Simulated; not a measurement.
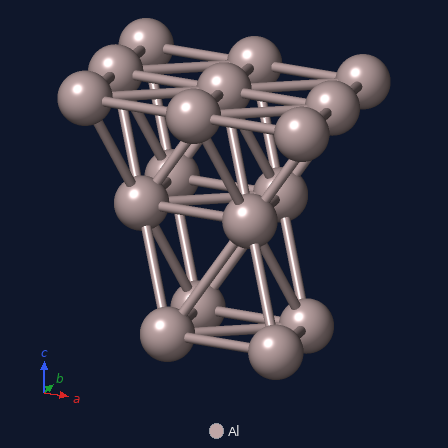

System: CF3 on a slab of content Al. The picture shows the clean slab (repeated in the plane, vacuum cut away).

Starting cell:
```
CELL_PARAMETERS angstrom
5.63240 0.00000 0.00000
-2.81620 4.87780 0.00000
0.00000 0.00000 21.59890
ATOMIC_POSITIONS crystal
Al 0.33333 0.16667 0.39354
Al 0.33333 0.66667 0.39354
Al 0.83333 0.16667 0.39354
Al 0.83333 0.66667 0.39354
Al 0.66667 0.33333 0.49930
Al 0.66667 0.83333 0.49930
Al 0.16667 0.33333 0.49930
Al 0.16667 0.83333 0.49930
Al 0.00000 0.50000 0.60503
Al 0.00000 0.00000 0.60503
Al 0.50000 0.50000 0.60503
Al 0.50000 0.00000 0.60503
```

Input of one of the runs behind the figure:
```
crystal:
  lattice:
    - [5.6324246406, 0.0, 0.0]
    - [-2.8162123203, 4.8778228237, 0.0]
    - [0.0, 0.0, 24.053742252]
  atoms:
    - { symbol: Al, position: [0.3333333333, 0.1666666667, 0.3533753671] }
    - { symbol: Al, position: [0.3333333333, 0.6666666667, 0.3533753671] }
    - { symbol: Al, position: [0.8333333333, 0.1666666667, 0.3533753671] }
    - { symbol: Al, position: [0.8333333333, 0.6666666667, 0.3533753671] }
    - { symbol: Al, position: [0.6666666667, 0.3333333333, 0.448343107] }
    - { symbol: Al, position: [0.6666666667, 0.8333333333, 0.448343107] }
    - { symbol: Al, position: [0.1666666667, 0.3333333333, 0.448343107] }
    - { symbol: Al, position: [0.1666666667, 0.8333333333, 0.448343107] }
    - { symbol: Al, position: [0.0, 0.5, 0.5432798448] }
    - { symbol: Al, position: [0.0, 0.0, 0.5432798448] }
    - { symbol: Al, position: [0.5, 0.5, 0.5432798448] }
    - { symbol: Al, position: [0.5, 0.0, 0.5432798448] }
    - { symbol: C, position: [0.5, 0.0, 0.6255955185] }
    - { symbol: F, position: [0.7388428357, 0.1997440825, 0.6445067876] }
    - { symbol: F, position: [0.3002559175, 0.0390987532, 0.6445067876] }
    - { symbol: F, position: [0.4609012468, -0.2388428357, 0.6445067876] }
basis:
  ecutwfc: 420
kpoints:
  mp_grid: { grid: [6, 6, 1] }
hamiltonian:
  xc: pbe
  dispersion: d3bj
scf:
  occupations: { method: gaussian, width: 0.1 }
output:
  forces: true
  eigenvalues: true
  write_density: true
  write_potential: true
  elf: true
  volumetric_format: npy
relax:
  adjacent_minimum: "off"
  f_tol: 0.03
  max_steps: 70
  constraints: [{ sites: [0, 1, 2, 3] }]
efield:
  axis: 3
  dipole_correction: true
  ramp_width: 0.04
```

Command:
```bash
dft run input.yaml --threads 4 --pin off --max-ram 10240MiB --backend cpu --events-out ev --progress --plain --runs-dir out
```

Computed with an electronic-structure code: adsorption at several starting sites on a slab cut from the named crystal, one adsorbate a surface cell, the lower planes held, the adsorption energy counts from the clean slab and the free, spin-polarised adsorbate, negative where bound, plane waves with PAW datasets, Γ-centred k mesh. Level: PBE with D3(BJ), no spin polarisation.

```
                   setting             value
           crystal formula                Al
crystal space group number               225
            Miller index h                 1
            Miller index k                 1
            Miller index l                 1
                 top plane                Al
              bottom plane                Al
                    planes                 3
              surface cell            (2, 2)
     slab thickness as cut             4.6 Å
                    vacuum              17 Å
              surface area          27.47 Å²
               wave cutoff            420 eV
                    k mesh             6×6×1
               occupations          Gaussian
            smearing width            0.1 eV
                  boundary  dipole corrected
                 adsorbate               CF3
```

Sites are named by a rule of distances and placed in fractions of the cell vectors a and b; the slab's top layers relax too; key: 1 = top site at (0.50, 0.00); 2 = hollow site at (0.17, 0.33).

Describe the result: the adsorption energy of each starting site.

Among these starts the lowest is no. 1, at −1.906 eV; no. 2 is 0.943 eV higher. The height over highest slab atom, in Å, is 2.079 for no. 1 and 2.121 for no. 2. The dipole change, in e Å, is −0.328 for no. 1 and −0.216 for no. 2.

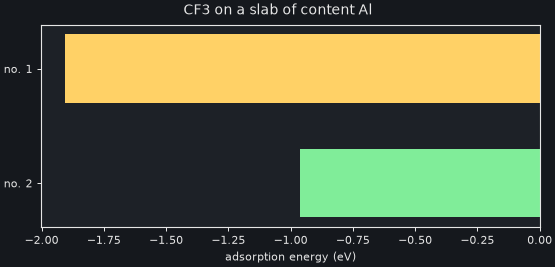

Keep in mind: no spin polarisation, a magnetic state may lie lower; open-shell adsorbate run without spin; xc potential rough in thin density.

Timing: 3 timed runs behind this (PBE+D3(BJ) relaxation; inputs of 12 to 16 atoms) needed 8.2 to 68 s of wall time each, on 4 threads of Arm Neoverse V1 or Intel Xeon Platinum 8488C (Sapphire Rapids). The hosts were shared, and the program was a development build.
